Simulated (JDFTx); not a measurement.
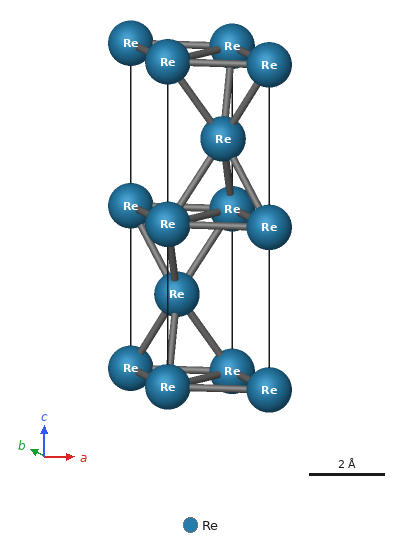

*The input geometry (ball-and-stick view of the cell of the calculation, seen slightly off an axis). An atom can appear more than once, as a periodic image.*

Near neighbours in the periodic cell (some may lie outside the picture): Re has 12 Re at 2.75 to 2.77 Å.

Geometry relaxation, with input and output: Re (part 1 of 2)

System: Re (P6₃/mmc, 4 atoms in the cell).
Method: Kohn-Sham DFT of a periodic cell, PBEsol, PseudoDojo-SR-PBEsol-0.4.1-standard, no spin polarisation (JDFTx 1.7.0 (patched build)).

The structure derives from a Materials Project entry.

## Input file
```
lattice \
    2.7663873939    -1.3831936969     0.0000000000 \
    0.0000000000     2.3957617598     0.0000000000 \
    0.0000000000     0.0000000000     8.9388451600
latt-scale 1.889726124626 1.889726124626 1.889726124626
coords-type Lattice
ion Re     0.6666666667     0.3333333333     0.7500000000 1
ion Re     0.0000000000     0.0000000000     0.5000000000 1
ion Re     0.3333333333     0.6666666667     0.2500000000 1
ion Re     0.0000000000     0.0000000000     0.0000000000 1

ion-species pseudo/Re.upf
elec-cutoff 36 288
elec-ex-corr gga-PBEsol
kpoint-folding 7 7 2
elec-smearing Fermi 0.0018374661
elec-n-bands 39
electronic-SCF nIterations 100 energyDiffThreshold 1e-09
electronic-minimize nIterations 30 energyDiffThreshold 1e-7
forces-output-coords Cartesian
lattice-minimize nIterations 40 energyDiffThreshold 1e-6

dump-name run.$VAR
dump End Ecomponents EigStats BandEigs Kpoints Forces Stress
```

Run on 1 thread of AMD EPYC (Zen 5), 32 GiB of memory available, shared host.

Launched with:
```bash
jdftx -c 1 -i Re.in -o Re.out
```

## Log
```
*************** JDFTx 1.7.0 (patched build) ***************

Input parsed successfully to the following command list (including defaults):
[... the input with its defaults ...]

---------- Setting up symmetries ----------

Found 24 point-group symmetries of the bravais lattice
Found 24 space-group symmetries with basis
Applied RMS atom displacement 2.13421e-10 bohrs to make symmetries exact.

---------- Initializing the Grid ----------
R =
[      5.22771     -2.61386            0  ]
[            0      4.52733            0  ]
[            0            0       16.892  ]
unit cell volume = 399.792
G =
[     1.2019   0.693917         -0  ]
[          0    1.38783          0  ]
[          0         -0   0.371963  ]
Minimum fftbox size, Smin = [  40  40  132  ]
Chosen fftbox size, S = [  40  40  140  ]

---------- Initializing tighter grid for wavefunction operations ----------
R =
[      5.22771     -2.61386            0  ]
[            0      4.52733            0  ]
[            0            0       16.892  ]
unit cell volume = 399.792
G =
[     1.2019   0.693917         -0  ]
[          0    1.38783          0  ]
[          0         -0   0.371963  ]
Minimum fftbox size, Smin = [  32  32  92  ]
Chosen fftbox size, S = [  32  32  96  ]

---------- Exchange Correlation functional ----------
Initalized PBEsol GGA exchange.
Initalized PBEsol GGA correlation.

---------- Setting up pseudopotentials ----------
Width of ionic core gaussian charges (only for fluid interactions / plotting) set to 0

Reading pseudopotential file 'pseudo/Re.upf':
  'Re' pseudopotential, 'PBESOL' functional
  Generated using ONCVPSP code by D. R. Hamann
  15 valence electrons, 4 orbitals, 8 projectors, 1001 radial grid points, with lMax = 3
    5S    l: 0   occupation:  2.0   eigenvalue: -3.134438
    5P    l: 1   occupation:  6.0   eigenvalue: -1.728389
    5D    l: 2   occupation:  5.0   eigenvalue: -0.198401
    6S    l: 0   occupation:  2.0   eigenvalue: -0.219790
  Core radius for overlap checks: 2.00 bohrs.

Initialized 1 species with 4 total atoms.

Folded 1 k-points by 7x7x2 to 98 k-points.

---------- Setting up k-points, bands, fillings ----------
Reduced to 16 k-points under symmetry.
Computing the number of bands and number of electrons
Calculating initial fillings.
nElectrons:  60.000000   nBands: 39   nStates: 16

----- Setting up reduced wavefunction bases (one per k-point) -----
average nbasis = 4124.888 , ideal nbasis = 4124.605

---------- Setting up ewald sum ----------
Optimum gaussian width for ewald sums = 2.332625 bohr.
Real space sum over 1183 unit cells with max indices [  6  6  3  ]
Reciprocal space sum over 3025 terms with max indices [  5  5  12  ]

---------- Allocating electronic variables ----------
Initializing wave functions:  linear combination of atomic orbitals
Re pseudo-atom occupations:   s ( 2 2 )  p ( 6 )  d ( 5 )
	FillingsUpdate:  mu: +0.933200412  nElectrons: 60.000000
LCAOMinimize: Iter:   0  F: -321.3345106913356517  |grad|_K:  1.003e-03  alpha:  1.000e+00
	FillingsUpdate:  mu: +0.933412890  nElectrons: 60.000000
LCAOMinimize: Iter:   1  F: -321.3359509361275173  |grad|_K:  4.051e-04  alpha:  1.376e-01  linmin:  1.203e-01  cgtest: -5.651e-01
	FillingsUpdate:  mu: +0.931816762  nElectrons: 60.000000
[... 9 lines of inner loops ...]
LCAOMinimize: 	Predicted alpha/alphaT>3.000000, increasing alphaT to 3.253397e-01.
	FillingsUpdate:  mu: +0.932289741  nElectrons: 60.000000
LCAOMinimize: Iter:   6  F: -321.3368278180033712  |grad|_K:  7.365e-08  alpha:  7.583e-01  linmin: -9.115e-04  cgtest:  1.215e-02
LCAOMinimize: Converged (|Delta F|<1.000000e-06 for 2 iters).

--------- Lattice Minimization ---------

-------- Electronic minimization -----------
Will mix electronic density at each iteration.
	FillingsUpdate:  mu: +0.932289741  nElectrons: 60.000000
	FillingsUpdate:  mu: +0.906328907  nElectrons: 60.000000
SCF: Cycle:  0   F: -321.582962093919036   dF: -2.461e-01   |Residual|: 2.674e-01   |deigs|: 1.966e-02
	FillingsUpdate:  mu: +0.887785260  nElectrons: 60.000000
SCF: Cycle:  1   F: -321.627786492299492   dF: -4.482e-02   |Residual|: 1.073e-01   |deigs|: 3.318e-02
	FillingsUpdate:  mu: +0.877435478  nElectrons: 60.000000
SCF: Cycle:  2   F: -321.633440448109923   dF: -5.654e-03   |Residual|: 3.729e-02   |deigs|: 1.941e-02
	FillingsUpdate:  mu: +0.877848058  nElectrons: 60.000000
SCF: Cycle:  3   F: -321.637673323511422   dF: -4.233e-03   |Residual|: 1.803e-02   |deigs|: 2.395e-03
	FillingsUpdate:  mu: +0.880001305  nElectrons: 60.000000
SCF: Cycle:  4   F: -321.637723036540763   dF: -4.971e-05   |Residual|: 1.522e-02   |deigs|: 4.445e-03
	FillingsUpdate:  mu: +0.878897040  nElectrons: 60.000000
SCF: Cycle:  5   F: -321.637912892386737   dF: -1.899e-04   |Residual|: 4.032e-03   |deigs|: 2.102e-03
	FillingsUpdate:  mu: +0.878849359  nElectrons: 60.000000
SCF: Cycle:  6   F: -321.637919239897712   dF: -6.348e-06   |Residual|: 3.368e-03   |deigs|: 9.708e-05
	FillingsUpdate:  mu: +0.878415813  nElectrons: 60.000000
SCF: Cycle:  7   F: -321.637929471916834   dF: -1.023e-05   |Residual|: 1.444e-03   |deigs|: 8.459e-04
	FillingsUpdate:  mu: +0.878542278  nElectrons: 60.000000
SCF: Cycle:  8   F: -321.637931627452019   dF: -2.156e-06   |Residual|: 3.039e-04   |deigs|: 2.416e-04
	FillingsUpdate:  mu: +0.878549118  nElectrons: 60.000000
SCF: Cycle:  9   F: -321.637931761013704   dF: -1.336e-07   |Residual|: 1.583e-04   |deigs|: 1.486e-05
	FillingsUpdate:  mu: +0.878551096  nElectrons: 60.000000
SCF: Cycle: 10   F: -321.637931795269196   dF: -3.426e-08   |Residual|: 1.093e-04   |deigs|: 5.406e-06
	FillingsUpdate:  mu: +0.878558810  nElectrons: 60.000000
SCF: Cycle: 11   F: -321.637931816506068   dF: -2.124e-08   |Residual|: 3.261e-05   |deigs|: 1.508e-05
	FillingsUpdate:  mu: +0.878560253  nElectrons: 60.000000
SCF: Cycle: 12   F: -321.637931822600024   dF: -6.094e-09   |Residual|: 2.718e-05   |deigs|: 2.627e-06
	FillingsUpdate:  mu: +0.878559735  nElectrons: 60.000000
SCF: Cycle: 13   F: -321.637931824345969   dF: -1.746e-09   |Residual|: 2.210e-05   |deigs|: 1.178e-06
	FillingsUpdate:  mu: +0.878558740  nElectrons: 60.000000
SCF: Cycle: 14   F: -321.637931824962379   dF: -6.164e-10   |Residual|: 1.151e-05   |deigs|: 2.159e-06
	FillingsUpdate:  mu: +0.878558271  nElectrons: 60.000000
SCF: Cycle: 15   F: -321.637931825207090   dF: -2.447e-10   |Residual|: 6.729e-06   |deigs|: 9.714e-07
SCF: Converged (|Delta E|<1.000000e-09 for 2 iters).

Setting wave functions to eigenvectors of Hamiltonian
# Lattice vectors:
R =
[      5.22771     -2.61386            0  ]
[            0      4.52733            0  ]
[            0            0       16.892  ]
unit cell volume = 399.792

# Strain tensor in Cartesian coordinates:
[            0            0            0  ]
[            0            0            0  ]
[            0            0            0  ]

# Stress tensor in Cartesian coordinates [Eh/a0^3]:
[  0.000276349            0            0  ]
[            0  0.000276349            0  ]
[            0            0  0.000174842  ]

# Ionic positions in lattice coordinates:
ion Re   0.666666666666667   0.333333333333333   0.750000000000000 1
ion Re   0.000000000000000   0.000000000000000   0.500000000000000 1
ion Re   0.333333333333333   0.666666666666667   0.250000000000000 1
ion Re   0.000000000000000   0.000000000000000   0.000000000000000 1

# Forces in Cartesian coordinates:
force Re  -0.000000000000000   0.000000000000000   0.000000000000000 1
force Re  -0.000000000000000  -0.000000000000000   0.000000000000000 1
force Re  -0.000000000000000   0.000000000000000   0.000000000000000 1
force Re  -0.000000000000000   0.000000000000000  -0.000000000000000 1

# Energy components:
   Eewald =     -280.0555084241510713
       EH =       38.1286810893821553
     Eloc =     -146.3050330625374613
      Enl =       14.8927104372475405
      Exc =      -68.8260428436621510
 Exc_core =       25.4954011150522994
       KE =       95.0331176654412957
-------------------------------------
     Etot =     -321.6366740232273855
       TS =        0.0012578019797325
-------------------------------------
        F =     -321.6379318252070902

LatticeMinimize: Iter:   0  F: -321.637931825207090  |grad|_K:  2.324e-02

#--- Lowdin population analysis ---
# oxidation-state Re +0.152 +0.128 +0.152 +0.128

-------- Electronic minimization -----------
Will mix electronic density at each iteration.
	FillingsUpdate:  mu: +0.878558271  nElectrons: 60.000000
	FillingsUpdate:  mu: +0.884122758  nElectrons: 60.000000
SCF: Cycle:  0   F: -321.638398089736938   dF: -3.093e-05   |Residual|: 8.857e-04   |deigs|: 1.992e-06
	FillingsUpdate:  mu: +0.884141444  nElectrons: 60.000000
SCF: Cycle:  1   F: -321.638398614829100   dF: -5.251e-07   |Residual|: 4.865e-04   |deigs|: 2.992e-05
	FillingsUpdate:  mu: +0.884153287  nElectrons: 60.000000
SCF: Cycle:  2   F: -321.638398531469022   dF: +8.336e-08   |Residual|: 2.980e-04   |deigs|: 3.240e-05
	FillingsUpdate:  mu: +0.884163883  nElectrons: 60.000000
SCF: Cycle:  3   F: -321.638398891490340   dF: -3.600e-07   |Residual|: 4.003e-05   |deigs|: 1.977e-05
	FillingsUpdate:  mu: +0.884164685  nElectrons: 60.000000
SCF: Cycle:  4   F: -321.638398898984235   dF: -7.494e-09   |Residual|: 1.582e-05   |deigs|: 1.640e-06
	FillingsUpdate:  mu: +0.884165922  nElectrons: 60.000000
SCF: Cycle:  5   F: -321.638398901939013   dF: -2.955e-09   |Residual|: 5.053e-06   |deigs|: 1.954e-06
	FillingsUpdate:  mu: +0.884165746  nElectrons: 60.000000
SCF: Cycle:  6   F: -321.638398902697304   dF: -7.583e-10   |Residual|: 2.420e-06   |deigs|: 2.683e-07
	FillingsUpdate:  mu: +0.884165848  nElectrons: 60.000000
SCF: Cycle:  7   F: -321.638398903020516   dF: -3.232e-10   |Residual|: 7.382e-07   |deigs|: 2.130e-07
SCF: Converged (|Delta E|<1.000000e-09 for 2 iters).

Setting wave functions to eigenvectors of Hamiltonian
# Lattice vectors:
R =
[      5.21707     -2.60854            0  ]
[ -2.22113e-13      4.51812            0  ]
[            0            0      16.8702  ]
unit cell volume = 397.654

# Strain tensor in Cartesian coordinates:
[  -0.00203581 -4.24112e-14            0  ]
[ -4.24877e-14  -0.00203581            0  ]
[            0            0  -0.00128803  ]

# Stress tensor in Cartesian coordinates [Eh/a0^3]:
[  0.000205363            0            0  ]
[            0  0.000205363            0  ]
[            0            0  0.000118346  ]

# Ionic positions in lattice coordinates:
ion Re   0.666666666666667   0.333333333333333   0.750000000000000 1
ion Re   0.000000000000000   0.000000000000000   0.500000000000000 1
ion Re   0.333333333333333   0.666666666666667   0.250000000000000 1
ion Re   0.000000000000000   0.000000000000000  -0.000000000000000 1

# Forces in Cartesian coordinates:
force Re   0.000000000000000   0.000000000000000  -0.000000000000000 1
force Re   0.000000000000000   0.000000000000000   0.000000000000000 1
force Re  -0.000000000000000  -0.000000000000000  -0.000000000000000 1
force Re   0.000000000000000  -0.000000000000000  -0.000000000000000 1

# Energy components:
   Eewald =     -280.5573935832593406
       EH =       37.9470712767408571
     Eloc =     -145.6536852670324436
      Enl =       14.8956835812433610
      Exc =      -68.8434080399011492
 Exc_core =       25.4954014369846149
       KE =       95.0791764568690922
-------------------------------------
     Etot =     -321.6371541383549584
       TS =        0.0012447646655718
-------------------------------------
        F =     -321.6383989030205157

LatticeMinimize: Iter:   1  F: -321.638398903020516  |grad|_K:  1.693e-02  alpha:  1.000e+00  linmin: -9.994e-01

#--- Lowdin population analysis ---
# oxidation-state Re +0.151 +0.127 +0.151 +0.127

-------- Electronic minimization -----------
Will mix electronic density at each iteration.
	FillingsUpdate:  mu: +0.884165848  nElectrons: 60.000000
	FillingsUpdate:  mu: +0.898771380  nElectrons: 60.000000
SCF: Cycle:  0   F: -321.638915551180276   dF: -2.165e-04   |Residual|: 2.347e-03   |deigs|: 1.399e-05
	FillingsUpdate:  mu: +0.898820058  nElectrons: 60.000000
SCF: Cycle:  1   F: -321.638918456580143   dF: -2.905e-06   |Residual|: 1.267e-03   |deigs|: 7.709e-05
	FillingsUpdate:  mu: +0.898848524  nElectrons: 60.000000
SCF: Cycle:  2   F: -321.638917771714944   dF: +6.849e-07   |Residual|: 7.271e-04   |deigs|: 7.951e-05
	FillingsUpdate:  mu: +0.898871366  nElectrons: 60.000000
SCF: Cycle:  3   F: -321.638920045061184   dF: -2.273e-06   |Residual|: 1.013e-04   |deigs|: 4.608e-05
	FillingsUpdate:  mu: +0.898874401  nElectrons: 60.000000
SCF: Cycle:  4   F: -321.638920090121928   dF: -4.506e-08   |Residual|: 3.882e-05   |deigs|: 5.468e-06
	FillingsUpdate:  mu: +0.898876984  nElectrons: 60.000000
SCF: Cycle:  5   F: -321.638920108767024   dF: -1.865e-08   |Residual|: 1.242e-05   |deigs|: 4.120e-06
	FillingsUpdate:  mu: +0.898876655  nElectrons: 60.000000
SCF: Cycle:  6   F: -321.638920113452173   dF: -4.685e-09   |Residual|: 5.417e-06   |deigs|: 5.690e-07
	FillingsUpdate:  mu: +0.898876917  nElectrons: 60.000000
SCF: Cycle:  7   F: -321.638920114990356   dF: -1.538e-09   |Residual|: 1.319e-06   |deigs|: 4.761e-07
	FillingsUpdate:  mu: +0.898877004  nElectrons: 60.000000
SCF: Cycle:  8   F: -321.638920115582778   dF: -5.924e-10   |Residual|: 1.515e-06   |deigs|: 1.361e-07
	FillingsUpdate:  mu: +0.898877156  nElectrons: 60.000000
SCF: Cycle:  9   F: -321.638920115993187   dF: -4.104e-10   |Residual|: 7.124e-07   |deigs|: 2.709e-07
SCF: Converged (|Delta E|<1.000000e-09 for 2 iters).

Setting wave functions to eigenvectors of Hamiltonian
# Lattice vectors:
R =
[      5.18891     -2.59446            0  ]
[ -8.06259e-13      4.49373            0  ]
[            0            0      16.8181  ]
unit cell volume = 392.156

# Strain tensor in Cartesian coordinates:
[  -0.00742282 -1.54164e-13            0  ]
[ -1.54228e-13  -0.00742282            0  ]
[            0            0  -0.00437427  ]

# Stress tensor in Cartesian coordinates [Eh/a0^3]:
[  1.00317e-05            0            0  ]
[            0  1.00317e-05            0  ]
[            0            0 -3.00135e-05  ]

# Ionic positions in lattice coordinates:
ion Re   0.666666666666667   0.333333333333333   0.750000000000000 1
ion Re   0.000000000000000  -0.000000000000000   0.500000000000000 1
ion Re   0.333333333333333   0.666666666666667   0.250000000000000 1
ion Re  -0.000000000000000   0.000000000000000  -0.000000000000000 1

# Forces in Cartesian coordinates:
force Re  -0.000000000000000  -0.000000000000000  -0.000000000000000 1
force Re   0.000000000000000   0.000000000000000   0.000000000000000 1
force Re   0.000000000000000   0.000000000000000   0.000000000000000 1
force Re   0.000000000000000  -0.000000000000000  -0.000000000000000 1

# Energy components:
   Eewald =     -281.8639490330666604
       EH =       37.4774325785192133
     Eloc =     -143.9623647860900348
      Enl =       14.9035465693748499
      Exc =      -68.8890075709121277
 Exc_core =       25.4954020096214933
       KE =       95.2012343274300150
-------------------------------------
     Etot =     -321.6377059051232550
       TS =        0.0012142108699308
-------------------------------------
        F =     -321.6389201159931872

LatticeMinimize: Iter:   2  F: -321.638920115993187  |grad|_K:  1.767e-03  alpha:  1.000e+00  linmin: -5.689e-02

#--- Lowdin population analysis ---
# oxidation-state Re +0.150 +0.124 +0.150 +0.124
```
